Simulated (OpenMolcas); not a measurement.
Multiconfigurational calculation for Cr⁴⁺

System: Cr⁴⁺, among 6 point charges of −1.3 e at 1.79 Å, octahedron (Oh), whose field is part of the energies.
Method: state-averaged CASSCF, active space 2 electrons in the shell 3d, basis ANO-RCC-VDZP, DKH2 scalar Hamiltonian, spin-orbit coupling by RASSI with atomic mean-field integrals (OpenMolcas).

**The input**
```
&GATEWAY
Coord
1

Cr 0.0 0.0 0.0
Basis=ANO-RCC-VDZP
Group=XYZ
NoMove
AngMom=0.0 0.0 0.0
AMFI
XField
3 Angstrom 0
1.790000 0.000000 0.000000 -1.300000
0.000000 1.790000 0.000000 -1.300000
0.000000 0.000000 1.790000 -1.300000
&SEWARD
&RASSCF
FileOrb=start.orb
Symmetry=1
Spin=3
nActEl=2 0 0
Inactive=3 6
Ras2=5 0
CIRoot=10 10 1
SDav=10
CIMx=300
Iter=120 100
PrWF=0.3
OrbListing=Nothing
MaxOrb=0
>>> COPY $Project.JobIph JOB001
&RASSCF
FileOrb=start.orb
Symmetry=1
Spin=1
nActEl=2 0 0
Inactive=3 6
Ras2=5 0
CIRoot=15 15 1
SDav=15
CIMx=300
Iter=120 100
PrWF=0.3
OrbListing=Nothing
MaxOrb=0
>>> COPY $Project.JobIph JOB002
&RASSI
NrOfJobIphs=2 10 15
1 2 3 4 5 6 7 8 9 10
1 2 3 4 5 6 7 8 9 10 11 12 13 14 15
IphNames
JOB001
JOB002
EJob
SpinOrbit
DIPRint=1.0
SOCoupling=1000.0
Subsets=2
Property=9
'ANGMOM' 1 'ANGMOM' 2 'ANGMOM' 3 'MLTPL  1' 1 'MLTPL  1' 2 'MLTPL  1' 3
'AMFI' 1 'AMFI' 2 'AMFI' 3
SOProperty=3
'ANGMOM' 1 'ANGMOM' 2 'ANGMOM' 3
```

The file start.orb holds starting orbitals from an earlier step. A driver script formed the levels outside the program, from RASSI's spin-orbit matrix and the active-space energies, averaged over the components of each term or state.

Hardware: 1 CPU thread, shared host.

Launched with:
```bash
OMP_NUM_THREADS=1 MOLCAS_MEM=1689 MOLCAS_PROJECT=a pymolcas a.inp > a.log  # once for each step of the input, in one work folder
```

**Output (extracts)**
```
--- SEWARD ---
Basis set label: CR.ANO-RCC...5S4P2D1F.

      Electronic valence basis set:
      ------------------
      Associated Effective Charge  24.000000 au
      Associated Actual Charge     24.000000 au
      Nuclear Model: Point charge

      Shell  nPrim  nBasis  Cartesian Spherical Contaminant
         s      21       5        X
         p      15       4        X
         d      10       2                 X
         f       6       1                 X
                  Relativistic Douglas-Kroll-Hess integrals:
                    - DKH order of Hamiltonian: 2
                    - DKH order of Properties : 0
                  Atomic mean-field integrals
--- RASSCF ---
Wave function specifications:
      -----------------------------

      Number of closed shell electrons          18
      Number of electrons in active shells       2
      Max number of holes in RAS1 space          0
      Max nr of electrons in RAS3 space          0
      Number of inactive orbitals                9
      Number of active orbitals                  5
      Number of secondary orbitals              20
      Spin quantum number                      1.0
      State symmetry                             1
Orbital specifications:
      -----------------------

      Symmetry species                           1   2
                                                ag  au
      Frozen orbitals                            0   0
      Inactive orbitals                          3   6
      Active orbitals                            5   0
      RAS1 orbitals                              0   0
      RAS2 orbitals                              5   0
      RAS3 orbitals                              0   0
      Secondary orbitals                         7  13
      Deleted orbitals                           0   0
      Number of basis functions                 15  19
      Number of CSFs                            10
      Number of root(s) required                10
      Iter CI   SX   CI       RASSCF       Energy    max ROT     max BLB   max BLB  Level Ln srch  Step   QN
          iter iter root      energy       change     param      element    value   shift minimum  type update
 Nr of preliminary CI iterations:   1
      Total energies have been shifted. Add                -1000.00 au
        1   1    6    0   -54.75802890    0.00E+00  -2.97E-01*   4  10 2 -5.95E-01*  0.00   0.00    SX    NO
        2   1    5    0   -55.18457839   -4.27E-01*  3.34E-02    6  12 2  1.77E-01*  0.14   0.00    SX    NO
        3   1    5    0   -55.19646317   -1.19E-02* -2.19E-02    6  12 2 -2.42E-02*  0.07   0.00    SX    NO
        4   1    5    0   -55.19733546   -8.72E-04* -7.54E-03    6  12 2  1.26E-02*  0.09   0.00    SX    NO
        5   1    4    0   -55.19745836   -1.23E-04* -2.09E-03    6  12 2 -4.41E-03*  0.08   0.73    QN   YES
        6   1    3    0   -55.19747821   -1.98E-05* -1.87E-05    3  12 2  2.89E-05   0.09   1.01    QN   YES
        7   1    2    0   -55.19747821   -1.18E-09  -4.74E-07    3  10 1  3.05E-06   0.09   1.02    QN   YES
      Convergence after  7 iterations
        8   1    2    0   -55.19747821   -4.09E-12  -4.74E-07    3  10 1  2.95E-07   0.09   1.02    QN   YES
      Natural orbitals and occupation numbers for root  1
      sym 1:   0.946762   0.946762   0.053238   0.053238  -0.000000
      Natural orbitals and occupation numbers for root  2
      sym 1:   0.946762   0.053238  -0.000000   0.946762   0.053238
      Natural orbitals and occupation numbers for root  3
      sym 1:   0.147824   0.852176  -0.000000   0.852176   0.147824
::    RASSCF root number  1 Total energy:  -1055.23378429
::    RASSCF root number  2 Total energy:  -1055.23378429
::    RASSCF root number  3 Total energy:  -1055.23378429
::    RASSCF root number  4 Total energy:  -1055.22032673
::    RASSCF root number  5 Total energy:  -1055.22032673
::    RASSCF root number  6 Total energy:  -1055.22032673
::    RASSCF root number  7 Total energy:  -1055.20393592
::    RASSCF root number  8 Total energy:  -1055.13617105
::    RASSCF root number  9 Total energy:  -1055.13617105
::    RASSCF root number 10 Total energy:  -1055.13617105
--- RASSCF ---
Wave function specifications:
      -----------------------------

      Number of closed shell electrons          18
      Number of electrons in active shells       2
      Max number of holes in RAS1 space          0
      Max nr of electrons in RAS3 space          0
      Number of inactive orbitals                9
      Number of active orbitals                  5
      Number of secondary orbitals              20
      Spin quantum number                      0.0
      State symmetry                             1
Orbital specifications:
      -----------------------

      Symmetry species                           1   2
                                                ag  au
      Frozen orbitals                            0   0
      Inactive orbitals                          3   6
      Active orbitals                            5   0
      RAS1 orbitals                              0   0
      RAS2 orbitals                              5   0
      RAS3 orbitals                              0   0
      Secondary orbitals                         7  13
      Deleted orbitals                           0   0
      Number of basis functions                 15  19
      Number of CSFs                            15
      Number of root(s) required                15
      Iter CI   SX   CI       RASSCF       Energy    max ROT     max BLB   max BLB  Level Ln srch  Step   QN
          iter iter root      energy       change     param      element    value   shift minimum  type update
 Nr of preliminary CI iterations:   1
      Total energies have been shifted. Add                -1000.00 au
        1   1    3    0   -55.11261090    0.00E+00  -1.79E-02    4  11 1 -8.68E-03*  0.08   0.00    SX    NO
        2   1    4    0   -55.11319225   -5.81E-04* -3.96E-03    6  12 2 -8.47E-03*  0.07   0.00    SX    NO
        3   1    4    0   -55.11323498   -4.27E-05* -1.73E-03    6  12 2  2.53E-03*  0.07   0.00    SX    NO
        4   1    4    0   -55.11324079   -5.81E-06*  6.28E-04    6  12 2 -1.00E-03*  0.07   0.00    SX    NO
        5   1    4    0   -55.11324160   -8.13E-07*  1.73E-04    6  12 2  3.73E-04*  0.07   0.73    QN   YES
        6   1    2    0   -55.11324174   -1.34E-07*  3.17E-07    3   9 1  7.12E-07   0.07   1.00    QN   YES
        7   1    2    0   -55.11324174   -1.59E-12  -1.81E-08    3  10 1 -1.20E-07   0.07   1.01    QN   YES
      Convergence after  7 iterations
        8   1    2    0   -55.11324174    0.00E+00  -1.81E-08    6  12 2  4.84E-09   0.07   1.01    QN   YES
      Natural orbitals and occupation numbers for root  1
      sym 1:   0.818216   0.416198   0.152970   0.597606   0.015010
      Natural orbitals and occupation numbers for root  2
      sym 1:   0.009243   0.796545   0.408085   0.603675   0.182452
      Natural orbitals and occupation numbers for root  3
      sym 1:   0.765913   0.655789   0.003053   0.351896   0.223350
::    RASSCF root number  1 Total energy:  -1055.15675119
::    RASSCF root number  2 Total energy:  -1055.15675119
::    RASSCF root number  3 Total energy:  -1055.15675119
::    RASSCF root number  4 Total energy:  -1055.15205575
::    RASSCF root number  5 Total energy:  -1055.15205575
::    RASSCF root number  6 Total energy:  -1055.11562208
::    RASSCF root number  7 Total energy:  -1055.11562208
::    RASSCF root number  8 Total energy:  -1055.11562208
::    RASSCF root number  9 Total energy:  -1055.10740958
::    RASSCF root number 10 Total energy:  -1055.10740958
::    RASSCF root number 11 Total energy:  -1055.10740958
::    RASSCF root number 12 Total energy:  -1055.10586294
::    RASSCF root number 13 Total energy:  -1055.10271422
::    RASSCF root number 14 Total energy:  -1055.10271422
::    RASSCF root number 15 Total energy:  -1054.94387461
--- RASSI ---
SPIN-FREE ENERGIES:
  (Shifted by EMIN (a.u.) =      -1055.2337842851)

 SF State       Relative EMIN(au)   Rel lowest level(eV)    D:o, cm**(-1)      L_eff

     1             0.0000000000        0.0000000000              0.0000         3.0
     2             0.0000000000        0.0000000000              0.0000         3.0
     3             0.0000000000        0.0000000000              0.0000         3.0
     4             0.0134575513        0.3661986262           2953.5911         3.0
     5             0.0134575513        0.3661986262           2953.5911         3.0
     6             0.0134575513        0.3661986262           2953.5911         3.0
     7             0.0298483652        0.8122153932           6550.9589         3.0
    11             0.0770330987        2.0961774013          16906.8109         2.1
    12             0.0770330987        2.0961774013          16906.8109         2.1
    13             0.0770330987        2.0961774013          16906.8109         2.1
    14             0.0817285362        2.2239467649          17937.3403         2.4
    15             0.0817285362        2.2239467649          17937.3403         2.4
    10             0.0976132366        2.6561914831          21423.6291         1.0
     8             0.0976132366        2.6561914831          21423.6291         1.0
     9             0.0976132366        2.6561914831          21423.6291         1.0
    16             0.1181622053        3.2153574081          25933.6064         3.9
    17             0.1181622053        3.2153574081          25933.6064         3.9
    18             0.1181622053        3.2153574081          25933.6064         3.9
    19             0.1263747019        3.4388308253          27736.0411         4.0
    20             0.1263747019        3.4388308253          27736.0411         4.0
    21             0.1263747019        3.4388308253          27736.0411         4.0
    22             0.1279213468        3.4809171777          28075.4904         4.0
    23             0.1310700667        3.5665982109          28766.5546         3.8
    24             0.1310700667        3.5665982109          28766.5546         3.8
    25             0.2899096796        7.8888442677          63627.8201         0.2
     Dipole printing threshold changed to   1.00000000E+00
Eigenvalues of complex Hamiltonian:
   -----------------------------------
  (Shifted by EMIN (a.u.) =      -1055.2337842851)

 SO State       Relative EMIN(au)   Rel lowest level(eV)    D:o, cm**(-1)     J-value

     1            -0.0016280700        0.0000000000              0.0000         2.2
     2            -0.0016280700        0.0000000000              0.0000         1.8
     3            -0.0013315039        0.0080699764             65.0887         2.2
     4            -0.0013315039        0.0080699764             65.0887         2.2
     5            -0.0013315039        0.0080699763             65.0887         2.0
     6             0.0009601798        0.0704298654            568.0552         3.0
     7             0.0009601798        0.0704298654            568.0552         3.0
     8             0.0009601798        0.0704298655            568.0552         2.4
     9             0.0022664858        0.1059762630            854.7562         3.2
    10             0.0126955350        0.3897651498           3143.6679         2.4
    11             0.0128974326        0.3952590636           3187.9793         2.4
    12             0.0128974326        0.3952590636           3187.9793         2.4
    13             0.0128974326        0.3952590636           3187.9793         2.4
    14             0.0140015592        0.4253038793           3430.3071         3.0
    15             0.0140015592        0.4253038792           3430.3071         2.4
    16             0.0140015592        0.4253038793           3430.3071         3.0
    17             0.0142434792        0.4318868567           3483.4024         2.7
    18             0.0142434792        0.4318868567           3483.4024         3.2
    19             0.0301015283        0.8634063566           6963.8419         2.7
    20             0.0301015283        0.8634063566           6963.8419         2.9
    21             0.0301015283        0.8634063566           6963.8419         2.7
    22             0.0769190702        2.1373765717          17239.1046         1.7
    23             0.0769190702        2.1373765717          17239.1046         1.8
    24             0.0769190702        2.1373765717          17239.1046         1.5
    25             0.0814970058        2.2619485462          18243.8454         2.1
    26             0.0814970058        2.2619485462          18243.8454         1.6
    27             0.0960154093        2.6570144312          21430.2666         0.1
    28             0.0968513897        2.6797626164          21613.7431         0.6
    29             0.0968513897        2.6797626164          21613.7431         0.6
    30             0.0968513897        2.6797626164          21613.7431         1.0
    31             0.0985675659        2.7264621496          21990.4003         1.0
    32             0.0985675659        2.7264621496          21990.4003         1.8
    33             0.0985675659        2.7264621496          21990.4003         1.8
    34             0.0986413222        2.7284691598          22006.5879         1.4
    35             0.0986413222        2.7284691598          22006.5879         1.8
    36             0.1181983475        3.2606429304          26298.8588         3.4
    37             0.1181983475        3.2606429304          26298.8588         3.0
    38             0.1181983475        3.2606429304          26298.8588         3.0
    39             0.1263943773        3.4836682625          28097.6794         1.6
    40             0.1263943773        3.4836682625          28097.6794         3.8
    41             0.1263943773        3.4836682625          28097.6794         3.7
Weights of the five most important spin-orbit-free states for each spin-orbit state.

 SO State  Total energy (au)           Spin-free states, spin, and weights
 -------------------------------------------------------------------------------------------------------
    1        -0.001628       3 1.0  0.6478    1 1.0  0.1620    2 1.0  0.1619    5 1.0  0.0138    6 1.0  0.0138
    2        -0.001628       2 1.0  0.4859    1 1.0  0.4858    4 1.0  0.0184    6 1.0  0.0046    5 1.0  0.0046
    3        -0.001332       3 1.0  0.4838    2 1.0  0.3888    1 1.0  0.1157    4 1.0  0.0056    6 1.0  0.0034
    4        -0.001332       3 1.0  0.4939    1 1.0  0.3868    2 1.0  0.1075    4 1.0  0.0056    5 1.0  0.0034
    5        -0.001332       2 1.0  0.4920    1 1.0  0.4857    3 1.0  0.0105    6 1.0  0.0056    5 1.0  0.0056
    6         0.000960       3 1.0  0.4934    2 1.0  0.2592    1 1.0  0.2342    4 1.0  0.0066    6 1.0  0.0034
    7         0.000960       3 1.0  0.4934    1 1.0  0.2592    2 1.0  0.2342    4 1.0  0.0066    5 1.0  0.0034
    8         0.000960       1 1.0  0.4934    2 1.0  0.4934    5 1.0  0.0066    6 1.0  0.0065   21 0.0  0.0001
    9         0.002266       2 1.0  0.3333    1 1.0  0.3333    3 1.0  0.3333   22 0.0  0.0001   10 1.0  0.0000
   10         0.012696       4 1.0  0.3333    6 1.0  0.3333    5 1.0  0.3333    7 1.0  0.0000    2 1.0  0.0000
   11         0.012897       5 1.0  0.4856    6 1.0  0.4856    7 1.0  0.0165    1 1.0  0.0057    2 1.0  0.0057
   12         0.012897       4 1.0  0.4856    6 1.0  0.2858    5 1.0  0.1999    7 1.0  0.0165    3 1.0  0.0057
```

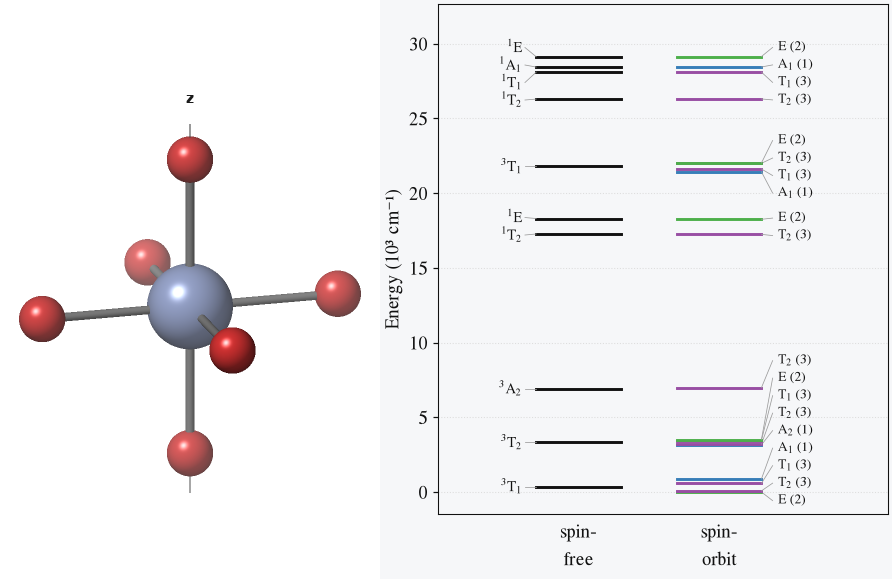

Fig. 1: Cr⁴⁺ (3d²) among 6 point charges of −1.3 e at 1.79 Å, arranged as: octahedron (Oh), with its levels. Labels give the representation in O, Td, D4 or D3 as the site allows (double group for half-integer spin) where it could be assigned and, in brackets, the degeneracy; spin-free states, where drawn, share the zero of the spin-orbit levels. The ground level is E, doubly degenerate, 100 % from states of spin multiplicity 3. Its principal g values are all close to zero. The next level lies at 65 cm⁻¹ (T₂). The lowest spin-free state is ³T₁, from the free-ion F term; of the same spin there follow at 2,950 cm⁻¹ (³T₂), 6,550 cm⁻¹ (³A₂) and 21,400 cm⁻¹ (³T₁) above it. A ligand-field fit to the spin-free states gives |10Dq| = 3,660 cm⁻¹, B = 1,270 and C = 4,750 cm⁻¹ (rms misfit 60 cm⁻¹).

**Key numbers**

```
                                 quantity                value
                                  outcome            converged
      energy of the lowest spin-free term  −1055.23378 hartree
    energy of the lowest spin-orbit level  −1055.23541 hartree
largest spread among components of a term             0.0 cm⁻¹
                                wall time                4.5 s
```

**Notes**

Without dynamic correlation the splittings between terms come out too large, often by 20 to 50 %. Caveats: point charges lack covalency, field too small at true ligand charges.
